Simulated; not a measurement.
## The vacancy V_P in BP (F-43m) at charge +3

One charge state (+3) of a vacancy in BP (F-43m), run in a cell of 54 host atoms with 1 P taken out.

Method: plane-wave PAW DFT, r2SCAN and PBEsol; relaxation and single points of a defect supercell at fixed charge in a uniform background.

## (1) The structure

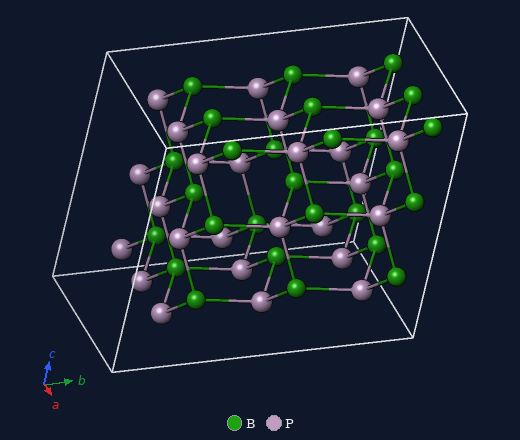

The starting structure, seen slightly off an axis (boron green, phosphorus pink).

The cell holds 53 atoms: 27 B and 26 P. Its edges and angles: a = 9.623 Å, b = 9.623 Å, c = 9.623 Å, α = 60.0°, β = 60.0°, γ = 60.0°. It derives from BP (space group F-43m). Nearest the centre at fractional (0.250, 0.583, 0.583): B34 at 1.96 Å, B28 at 1.96 Å, B16 at 1.96 Å, B32 at 1.96 Å, P21 at 3.21 Å, P15 at 3.21 Å, P13 at 3.21 Å, P11 at 3.21 Å. The cell carries charge +3.

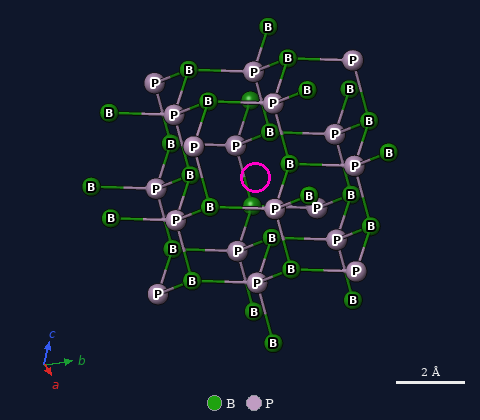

The atoms within 5 Å of the centre. A ring marks the centre wherever it is empty.

Coordinates:

```xyz
53
Lattice="0.0000 6.8046 6.8046 6.8046 0.0000 6.8046 6.8046 6.8046 0.0000" Properties=species:S:1:pos:R:3 pbc="T T T"
B     0.0000    0.0000    0.0000
P     3.4023    3.4023    3.4023
B     2.2682    2.2682    0.0000
P     5.6705    5.6705    3.4023
B     4.5364    4.5364    0.0000
P     7.9386    7.9386    3.4023
B     2.2682    0.0000    2.2682
P     5.6705    3.4023    5.6705
B     4.5364    2.2682    2.2682
B     6.8046    4.5364    2.2682
P    10.2068    7.9386    5.6705
B     4.5364    0.0000    4.5364
P     7.9386    3.4023    7.9386
B     6.8046    2.2682    4.5364
P    10.2068    5.6705    7.9386
B     9.0727    4.5364    4.5364
P    12.4750    7.9386    7.9386
B     0.0000    2.2682    2.2682
P     3.4023    5.6705    5.6705
B     2.2682    4.5364    2.2682
P     5.6705    7.9386    5.6705
B     4.5364    6.8046    2.2682
P     7.9386   10.2068    5.6705
B     2.2682    2.2682    4.5364
P     5.6705    5.6705    7.9386
B     4.5364    4.5364    4.5364
P     7.9386    7.9386    7.9386
B     6.8046    6.8046    4.5364
P    10.2068   10.2068    7.9386
B     4.5364    2.2682    6.8046
P     7.9386    5.6705   10.2068
B     6.8046    4.5364    6.8046
P    10.2068    7.9386   10.2068
B     9.0727    6.8046    6.8046
P    12.4750   10.2068   10.2068
B     0.0000    4.5364    4.5364
P     3.4023    7.9386    7.9386
B     2.2682    6.8046    4.5364
P     5.6705   10.2068    7.9386
B     4.5364    9.0727    4.5364
P     7.9386   12.4750    7.9386
B     2.2682    4.5364    6.8046
P     5.6705    7.9386   10.2068
B     4.5364    6.8046    6.8046
P     7.9386   10.2068   10.2068
B     6.8046    9.0727    6.8046
P    10.2068   12.4750   10.2068
B     4.5364    4.5364    9.0727
P     7.9386    7.9386   12.4750
B     6.8046    6.8046    9.0727
P    10.2068   10.2068   12.4750
B     9.0727    9.0727    9.0727
P    12.4750   12.4750   12.4750
```

The host's dielectric constants go in as inputs: 9.31 for the electrons alone, 9.42 with the ions, computed on the host (DFPT, PBEsol, on the r2SCAN cell), and a cell off the functional's own equilibrium shifts the ionic part.

The cell's shortest repeat is 9.6 Å.

Spin is on, and the cell's moment is fixed at 2 μB.

## (2) Geometry, r2SCAN

Each atom starts 0.05 Å or so off its site in a random direction: a symmetric start keeps its symmetry, and would miss off-centre moves and Jahn–Teller distortions. Forces are taken on a 2×2×2 shifted mesh. The cell holds 3 electrons fewer than the neutral one, with a uniform background that keeps it neutral on the whole. The moment is locked at 2 μB to get this spin state; other moments, where tried, are runs of their own.

The input, qp3_M2.relax/input.yaml:

```yaml
crystal:
  lattice:
    - [0.0, 2.26818541, 2.26818541]
    - [2.26818541, 0.0, 2.26818541]
    - [2.26818541, 2.26818541, 0.0]
  atoms:
    - { symbol: B, position: [0.0, 0.0, 0.0] }
    - { symbol: P, position: [0.75, 0.75, 0.75] }
  supercell: [3, 3, 3]
  defects: [{ vacancy: 9 }]
total_charge: 3
basis:
  ecutwfc: 500
  xc_grid: 2
hamiltonian:
  xc: r2scan
  pseudopotentials: { kind: paw, paw: { folder: soft_1 } }
kpoints:
  mp_grid: { grid: [2, 2, 2], shift: [0.5, 0.5, 0.5] }
magnetization:
  spin_polarized: true
  initial_magnetization: 2
  spin_locking: { lock_magnetization: hard }
scf:
  occupations: { method: fixed }
  max_iter: 60
output:
  forces: true
  charged_corrections: { epsilon: 9.31, static_epsilon: 9.42 }
relax:
  f_tol: 0.02
  max_steps: 80
  random_displacement: { amplitude: 0.05, seed: 3619 }
checkpoint:
  write: "../qp3_M2.relax.run"
  compress: false
  write_wavefunctions: true
  write_every: 100000
```

Command:

```bash
dft run input.yaml --threads 4 --pin off --max-ram 7536MiB --backend cpu --events-out ev --progress --plain --runs-dir out
```

Numbers of over 12 decimals in the logs are rounded to 6 here.

The program printed:

```text
[... repeated set-up lines and file paths are left out, and long positions are rounded to six places ...]
Warning: This run holds its total moment fixed (magnetization.spin_locking.lock_magnetization: hard) and mixes its density by anderson or broyden (scf.mixing.algorithm, typed or taken by auto). [...]
Engine: dft, x86_64-unknown-linux-gnu
Pseudopotentials: kind: paw
Pseudopotential: B, paw, valence charge 3, recommended cutoff 500 eV (meta_gga), soft_1/B.paw
Pseudopotential: P, paw, valence charge 5, recommended cutoff 500 eV (meta_gga), soft_1/P.paw
Functional definition: r2SCAN
  parameter k0 = 0.174
  parameter k1 = 0.065
  parameter a1 = 4.9479
  exchange = r2scan_x(k0 = k0, k1 = k1, a1 = a1)
  correlation = r2scan_c
Crystal: 53 atoms, lattice volume = 630.129 Å³
Basis set: ecut = 500 eV, 16049 PW (Γ), exchange–correlation on 144×144×144 points (8 copies of the dense FFT grid, shifted against one another)
Bands: 158, of which v1, the nominal top of the filled ones, is band 104 counted from 1 (103 counted from 0)
Symmetry: 1 space group operations
k-points: 4 of 8 (time reversal used)
Non-local potential: B, projectors of the file, l = 0: 2, l = 1: 2, l = 2: 1
Non-local potential: P, projectors of the file, l = 0: 2, l = 1: 2, l = 2: 1
PAW form: soft (Blöchl's): semilocal exchange-correlation on the pseudo side does not see the compensation charge
PAW frozen core: B, regenerated for the run's functional (the file was generated under x = pbe(κ = 0.804, μ = 0.219515), c = pbe(β = 0.066725))
PAW frozen core: P, regenerated for the run's functional (the file was generated under x = pbe(κ = 0.804, μ = 0.219515), c = pbe(β = 0.066725))
PAW one-centre angular grid: B, 302 points (default); XC on 223 of its mesh's 2233 points in the sphere
PAW one-centre angular grid: P, 302 points (default); XC on 160 Gauss nodes
Initial density: superposition of atomic densities (chi_scale 0.1, normalization cell)
Starting moments: Σ|m| = 2 μB on 53 of 53 sites
Initial wavefunctions: pseudopotential atomic-orbital guess
Functional: x = r2scan, c = r2scan; τ floored in thin density (d = 2e-4 eV/Å³)
SCF iter   1: F=—  HF=-24019.384657 eV  |F-HF|=—  |Δ(HF+E_count)|=         —  Δρ=4.23e-2 (↑4.23e-2 ↓4.16e-2)  dr2=5.01e1  dr2_τ=1.25e0  dr2_m=2.02e-2  M=2.000 μB ∫|m|=2.000 μB  β_m=1.20  ethr=3.10e-3  ⟨swp⟩=6.0  Hψ=5018  notcnv=0  defer=390
preconditioner: auto → Resta (q_TF=auto, 2.268 Å⁻¹)  ε∞=4.5  [insulator: Δε(μ)=0.078 eV  Ē_g=11.455 eV  n_scr=136 (ndim 8)  ℏωp=21.3 eV  f_vac=0.000  ε∞_Penn≈4.5]
spin=Collinear: Resta preconditioning applied to the charge; magnetization (m = ρ↑ − ρ↓) channel mixes plain (no charge-response kernel on spin).
SCF iter   2: F=—  HF=-24012.611387 eV  |F-HF|=—  |Δ(HF+E_count)|=    6.77e0  Δρ=2.92e-2 (↑2.92e-2 ↓2.89e-2)  dr2=2.22e1  dr2_τ=4.61e-2  dr2_m=1.07e-3  M=2.000 μB ∫|m|=2.060 μB  β_m=1.20  ethr=3.10e-3  ⟨swp⟩=2.5  Hψ=2052  notcnv=0  defer=413  κ⁻¹=1.0e0(r=1)
SCF iter   3: F=—  HF=-24009.589977 eV  |F-HF|=—  |Δ(HF+E_count)|=    3.02e0  Δρ=1.01e-2 (↑1.00e-2 ↓1.01e-2)  dr2=2.62e0  dr2_τ=8.75e-3  dr2_m=6.96e-3  M=2.000 μB ∫|m|=2.102 μB  β_m=1.20  ethr=3.10e-3  ⟨swp⟩=2.6  Hψ=1742  notcnv=0  defer=412  κ⁻¹=5.4e-2(r=2)
SCF iter   4: F=—  HF=-24009.503122 eV  |F-HF|=—  |Δ(HF+E_count)|=   8.69e-2  Δρ=5.65e-3 (↑5.65e-3 ↓5.63e-3)  dr2=9.16e-1  dr2_τ=2.89e-3  dr2_m=3.50e-4  M=2.000 μB ∫|m|=2.066 μB  β_m=1.20  ethr=1.26e-3  ⟨swp⟩=2.0  Hψ=1324  notcnv=0  defer=412  κ⁻¹=1.5e-2(r=3)
SCF iter   5: F=—  HF=-24009.475552 eV  |F-HF|=—  |Δ(HF+E_count)|=   2.76e-2  Δρ=1.65e-3 (↑1.58e-3 ↓1.65e-3)  dr2=7.20e-2  dr2_τ=3.04e-4  dr2_m=3.50e-4  M=2.000 μB ∫|m|=2.059 μB  β_m=1.20  ethr=4.41e-4  ⟨swp⟩=3.5  Hψ=1753  notcnv=0  defer=416  κ⁻¹=8.9e-4(r=4)
SCF iter   6: F=—  HF=-24009.484175 eV  |F-HF|=—  |Δ(HF+E_count)|=   8.62e-3  Δρ=8.73e-4 (↑8.60e-4 ↓8.73e-4)  dr2=1.84e-2  dr2_τ=8.70e-5  dr2_m=7.33e-5  M=2.000 μB ∫|m|=2.052 μB  β_m=1.20  ethr=3.46e-5  ⟨swp⟩=2.5  Hψ=1322  notcnv=0  defer=416  κ⁻¹=4.0e-4(r=5)
SCF iter   7: F=—  HF=-24009.489068 eV  |F-HF|=—  |Δ(HF+E_count)|=   4.89e-3  Δρ=3.85e-4 (↑3.85e-4 ↓3.84e-4)  dr2=2.10e-3  dr2_τ=5.06e-5  dr2_m=1.83e-5  M=2.000 μB ∫|m|=2.053 μB  β_m=1.20  ethr=8.84e-6  ⟨swp⟩=2.5  Hψ=1722  notcnv=0  defer=416  κ⁻¹=3.5e-5(r=6)
SCF iter   8: F=—  HF=-24009.489664 eV  |F-HF|=—  |Δ(HF+E_count)|=   5.96e-4  Δρ=2.02e-4 (↑2.02e-4 ↓1.98e-4)  dr2=6.33e-4  dr2_τ=1.13e-5  dr2_m=2.82e-6  M=2.000 μB ∫|m|=2.054 μB  β_m=1.20  ethr=1.01e-6  ⟨swp⟩=2.0  Hψ=1863  notcnv=0  defer=416  κ⁻¹=1.2e-5(r=7)
SCF iter   9: F=—  HF=-24009.489993 eV  |F-HF|=—  |Δ(HF+E_count)|=   3.29e-4  Δρ=4.31e-5 (↑4.31e-5 ↓3.23e-5)  dr2=3.06e-5  dr2_τ=2.27e-7  dr2_m=1.45e-6  M=2.000 μB ∫|m|=2.053 μB  β_m=1.20  ethr=3.04e-7  ⟨swp⟩=2.0  Hψ=1530  notcnv=0  defer=416  κ⁻¹=1.3e-6(r=8)
SCF iter  10: F=—  HF=-24009.490015 eV  |F-HF|=—  |Δ(HF+E_count)|=   2.16e-5  Δρ=2.06e-5 (↑2.06e-5 ↓1.86e-5)  dr2=9.22e-6  dr2_τ=1.08e-7  dr2_m=9.72e-8  M=2.000 μB ∫|m|=2.053 μB  β_m=1.20  ethr=4.81e-9  ⟨swp⟩=5.0  Hψ=3807  notcnv=0  κ⁻¹=3.0e-7(r=8)
SCF iter  11: F=—  HF=-24009.490014 eV  |F-HF|=—  |Δ(HF+E_count)|=   7.45e-7  Δρ=9.96e-6 (↑8.34e-6 ↓9.96e-6)  dr2=1.76e-6  dr2_τ=3.62e-8  dr2_m=5.51e-8  M=2.000 μB ∫|m|=2.053 μB  β_m=1.20  ethr=4.43e-9  ⟨swp⟩=4.0  Hψ=3263  notcnv=0  κ⁻¹=8.5e-7(r=8)
SCF iter  12: F=-24009.490015 eV  HF=-24009.490014 eV  |F-HF|=9.92e-8  |Δ(HF+E_count)|=   2.64e-7  Δρ=5.05e-6 (↑4.06e-6 ↓5.05e-6)  dr2=4.80e-7  dr2_τ=7.40e-9  dr2_m=1.09e-8  M=2.000 μB ∫|m|=2.053 μB  ethr=8.45e-10  ⟨swp⟩=3.9  Hψ=2707  notcnv=0
SCF 1 converged in 12 iterations: F = -24009.490015 eV  dr2 = 4.80e-7
  greatest PAW one-centre occupation: 0.765 electrons in one spin orbital (limit 2), on the P atom at site 28 (counted from 0), in its partial waves of l = 0
relax step   1: F+E_penalty+E_count = -24009.49001451 eV  Δ(F+E_penalty+E_count) = +0.000e0 eV  max|allowed force component| = 1.963e0 eV/Å  Δτ_max = 0.0000 Å  (12 SCF iters, dr2 threshold 1.00e-5 eV, accepted)
[... the SCF cycles and remarks between the steps are left out from here to the last step ...]
relax step   2: F+E_penalty+E_count = -24011.33142996 eV  Δ(F+E_penalty+E_count) = -1.841e0 eV  max|allowed force component| = 1.020e0 eV/Å  Δτ_max = 0.1308 Å  (8 SCF iters, dr2 threshold 1.00e-4 eV, accepted)
relax step   3: F+E_penalty+E_count = -24011.97276185 eV  Δ(F+E_penalty+E_count) = -6.413e-1 eV  max|allowed force component| = 5.032e-1 eV/Å  Δτ_max = 0.2000 Å  (9 SCF iters, dr2 threshold 6.50e-5 eV, accepted)
[...]
SCF iter   3: F=—  HF=-24012.068419 eV  |F-HF|=—  |Δ(HF+E_count)|=   3.41e-5  Δρ=4.97e-5 (↑4.91e-5 ↓4.97e-5)  dr2=4.45e-5  dr2_τ=1.20e-7  dr2_m=4.38e-8  M=2.000 μB ∫|m|=2.119 μB  β_m=1.20  ethr=1.55e-7  ⟨swp⟩=2.1  Hψ=1455  notcnv=0  defer=415  κ⁻¹=1.1e-1(r=2)
SCF iter   4: F=—  HF=-24012.068223 eV  |F-HF|=—  |Δ(HF+E_count)|=   1.96e-4  Δρ=2.35e-5 (↑2.32e-5 ↓2.35e-5)  dr2=1.20e-5  dr2_τ=3.22e-8  dr2_m=1.94e-8  M=2.000 μB ∫|m|=2.119 μB  β_m=1.20  ethr=2.14e-8  ⟨swp⟩=2.6  Hψ=1650  notcnv=0  defer=415  κ⁻¹=1.1e-2(r=3)
SCF iter   5: F=—  HF=-24012.068225 eV  |F-HF|=—  |Δ(HF+E_count)|=   1.91e-6  Δρ=6.41e-6 (↑6.39e-6 ↓6.41e-6)  dr2=9.83e-7  dr2_τ=3.13e-9  dr2_m=1.46e-8  M=2.000 μB ∫|m|=2.119 μB  β_m=1.20  ethr=5.77e-9  ⟨swp⟩=2.5  Hψ=1528  notcnv=0  defer=415  κ⁻¹=5.3e-4(r=4)
SCF iter   6: F=—  HF=-24012.068225 eV  |F-HF|=—  |Δ(HF+E_count)|=   2.38e-7  Δρ=3.47e-6 (↑3.47e-6 ↓3.45e-6)  dr2=3.41e-7  dr2_τ=1.19e-9  dr2_m=2.99e-9  M=2.000 μB ∫|m|=2.119 μB  β_m=1.20  ethr=4.73e-10  ⟨swp⟩=2.0  Hψ=1486  notcnv=0  defer=415  κ⁻¹=4.3e-4(r=5)
SCF iter   7: F=—  HF=-24012.068225 eV  |F-HF|=—  |Δ(HF+E_count)|=   5.70e-8  Δρ=1.33e-6 (↑1.33e-6 ↓1.24e-6)  dr2=4.90e-8  dr2_τ=2.92e-10  dr2_m=2.04e-9  M=2.000 μB ∫|m|=2.119 μB  β_m=1.20  ethr=4.81e-11  ⟨swp⟩=2.6  Hψ=3794  notcnv=0  κ⁻¹=4.5e-5(r=6)
SCF iter   8: F=-24012.068225 eV  HF=-24012.068225 eV  |F-HF|=5.60e-10  |Δ(HF+E_count)|=   1.66e-8  Δρ=6.67e-7 (↑6.60e-7 ↓6.67e-7)  dr2=1.63e-8  dr2_τ=6.37e-11  dr2_m=1.83e-10  M=2.000 μB ∫|m|=2.119 μB  ethr=2.35e-11  ⟨swp⟩=4.0  Hψ=3252  notcnv=0
SCF 6 converged in 8 iterations: F = -24012.068225 eV  dr2 = 1.63e-8
relax step   6: F+E_penalty+E_count = -24012.06822528 eV  Δ(F+E_penalty+E_count) = -7.223e-4 eV  max|allowed force component| = 1.404e-2 eV/Å  Δτ_max = 0.0054 Å  (8 SCF iters, accepted)
NSCF: frozen V_eff on 4 k-points
the band table was solved once a step of the walk had ended and its energy, with any forces and stress, was formed, with the checks that follow a solve (8082 applications of the Hamiltonian). They found nothing against the state; [...]
iter 1 solved again at ethr=7.83e-12 eV; its pass at ethr=3.10e-3 eV (dr2=1.63e-8 eV) is discarded
SCF iter   1: F=—  HF=-24012.068225 eV  |F-HF|=—  |Δ(HF+E_count)|=         —  Δρ=6.67e-7 (↑6.60e-7 ↓6.67e-7)  dr2=1.63e-8  dr2_τ=6.37e-11  dr2_m=1.83e-10  M=2.000 μB ∫|m|=2.119 μB  β_m=1.20  ethr=7.83e-12  ⟨swp⟩=1.0  Hψ=3520  notcnv=0
SCF iter   2: F=-24012.068225 eV  HF=-24012.068225 eV  |F-HF|=8.08e-10  |Δ(HF+E_count)|=   2.61e-9  Δρ=4.98e-7 (↑4.98e-7 ↓4.92e-7)  dr2=9.43e-9  dr2_τ=2.67e-11  dr2_m=1.34e-11  M=2.000 μB ∫|m|=2.119 μB  ethr=7.82e-12  ⟨swp⟩=2.6  Hψ=2135  notcnv=0
SCF 7 converged in 2 iterations: F = -24012.068225 eV  dr2 = 9.43e-9
NSCF: frozen V_eff on 4 k-points
the band table was solved once a step of the walk had ended and its energy, with any forces and stress, was formed, with the checks that follow a solve (4871 applications of the Hamiltonian). They found nothing against the state; [...]
SCF converged after 2 iterations
Stability not checked: this state was not tested for a lower state beside it, because the mixer in use, unlike msr1, does not test its closes by its own steps (another_mixer; see scf.mixing.algorithm and scf.lower_state_search)
Magnetization: 2.0000 μB (105.0000 up, 103.0000 down)
Absolute magnetization: 2.1214 μB (∫|ρ↑−ρ↓|, with the PAW one-centre terms)
Spin contamination: 0.0130 ħ² per cell (⟨S²⟩ above its minimum at these occupations)
Per-site moments (μB) at R_I (Å): [(0.019211, 0.804073), (0.00912457, 0.805428), (0.018130, 0.802550), [... 50 left out ...]
Free energy (F): -24012.068225 eV
Harris-Foulkes:  -24012.068225 eV  (|F-HF|=8.08e-10)
Internal energy: -24012.068225 eV  (E = F + TS)
E sigma→0 (E₀):  -24012.068225 eV
Fermi energy:    8.277264 (↑ 8.359129, ↓ 8.178375) eV
--- Per-component energies (eV) ---
  E_band       = 408.564119
  E_kinetic    = 3120.838984
  E_local      = -1910.568882  (includes V_loc(G=0)·N_el)
  E_nonlocal   = 1015.696782
  E_hartree    = 571.506428
  E_xc         = -2633.305730
  E_vxc        = -2822.290958  (∫ρ·V_xc dr)
  E_paw        = -16863.578941  (= ΣΔE_a)
  E_vpaw       = -266.260727  (= ΣTr[D̂ρ^β])
  E_aug_tail   = 0.000007  (compensation charges beyond the density's cutoff)
  E_vtau       = 128.135250  (kinetic-family band-sum trace: ∫τ·v_τ [+ j·A + Jᵃ·Aᵃ] dr)
  E_ewald      = -7309.797036
  E_core_change = -2.859838  (= ΣΔE_core)
  E_smearing   = -0.000000  (= −TS)
  E_closure    = 0.000000  (closes the sum)
  E_deformation_potential = 47.581273  (in the stress; not in F)
  Σ components = -24012.068225   (vs F -24012.068225, Δ=0.00e0)
--- Forces (eV/Å), atoms counted from 1 ---
  atom   1  B     -0.00341123    -0.00388067    -0.00064054
  atom   2  P     -0.00949093     0.00156273    -0.00318602
  [... 5 atoms left out ...]
  atom   8  P      0.00984873     0.00546244     0.01166613
  [... 2 atoms left out ...]
  atom  11  P     -0.00565424    -0.00248431     0.01150195
  [... 1 atom left out ...]
  atom  13  P     -0.00515826     0.00842806    -0.00561308
  [... 1 atom left out ...]
  atom  15  P     -0.00306094     0.00754172    -0.00317846
  atom  16  B      0.00237297     0.00371787     0.00410904
  [... 4 atoms left out ...]
  atom  21  P      0.00821893    -0.00603609    -0.00588649
  [... 3 atoms left out ...]
  atom  25  P      0.00667752    -0.00832597    -0.00211406
  [... 2 atoms left out ...]
  atom  28  B      0.00290241     0.00181474     0.00394958
  [... 3 atoms left out ...]
  atom  32  B      0.00468370     0.00321513     0.00155284
  [... 1 atom left out ...]
  atom  34  B     -0.00686490    -0.00676502    -0.00359220
  [... 19 atoms left out ...]
  max |Σ_I F_I| component: 2.43e-3 eV/Å
--- Charged-cell corrections in eV (Makov–Payne, q = +3.000 e, ε = 9.420) ---
  F (periodic)     = -24012.068225  (uncorrected; the corrections below are reported, never added to it)
  E_corr1          = +2.317447  (monopole, q²α_M/2εL)
  F Makov-Payne    = -24009.750778  (F + E_corr1; no measured alignment; for a localised charge, not one spread in a band: unchecked)
  no potential alignment in this run, which stands beside a crystal: run the host's input off dft write-host-input, and read the two finished runs by dft place-levels (neither reads a slab, a wire or a sheet, whose cell leaves a vacuum)
--- Band table (eV; the first three rows and the last of 8) ---
  k-point 0 ↑: bands = ["-7.2237", "-6.2191", "-5.6164", "-5.6163", [... 150 left out ...] "15.0164", "15.1484", "15.5150", "15.5152"]
  k-point 1 ↑: bands = ["-6.8891", "-6.5476", "-6.1958", "-5.9285", [... 150 left out ...] "15.1819", "15.2506", "15.3624", "15.3653"]
  [... further k-points left out ...]
--- Relaxed structure (6 steps of the walk, 6 accepted, 0 SCFs on fresh bases) ---
  F+E_penalty+E_count = -24012.06822528 eV   max|allowed force component| = 1.404e-2 eV/Å
  atoms:
    - { symbol: B, position: [0.000383, -0.000821, -0.000406] }
    - { symbol: P, position: [0.251186, 0.249699, 0.250043] }
    [... 5 atoms left out ...]
    - { symbol: P, position: [0.249256, 0.581160, 0.251625] }
    [... 2 atoms left out ...]
    - { symbol: P, position: [0.249291, 0.581253, 0.918167] }
    [... 1 atom left out ...]
    - { symbol: P, position: [0.249271, 0.918297, 0.251542] }
    [... 1 atom left out ...]
    - { symbol: P, position: [0.249324, 0.917737, 0.581637] }
    - { symbol: B, position: [-0.034506, 0.677916, 0.678314] }
    [... 4 atoms left out ...]
    - { symbol: P, position: [0.586365, 0.251156, 0.581600] }
    [... 3 atoms left out ...]
    - { symbol: P, position: [0.586368, 0.581165, 0.251592] }
    [... 2 atoms left out ...]
    - { symbol: B, position: [0.345969, 0.297426, 0.678323] }
    [... 3 atoms left out ...]
    - { symbol: B, position: [0.345995, 0.677901, 0.297812] }
    [... 1 atom left out ...]
    - { symbol: B, position: [0.345296, 0.677195, 0.677635] }
    [... 19 atoms left out ...]
```

Wall time 6.2 min (4 threads of Intel Xeon Platinum 8259CL at 2.50GHz (Skylake/Cascade Lake), shared host); peak memory 3.5 GiB; 23 min of CPU time.

[end of part 1 of 2]

[Logs are printed without paths, hosts, clocks, repeated set-up lines and the standing remarks that a program may print on its own settings, such as how far it seeks lower states.]

[Hosts, paths, dates, database ids (printed as entryN), source tags and the programs' standing remarks are cut or masked in the printed files.]

[A defect's name tells the site on which it was built; relaxed atoms can leave that site.]

[For some hosts the program warned that the k-mesh of the response run may be too coarse for force constants and the static dielectric constant; such warnings are not shown here.]
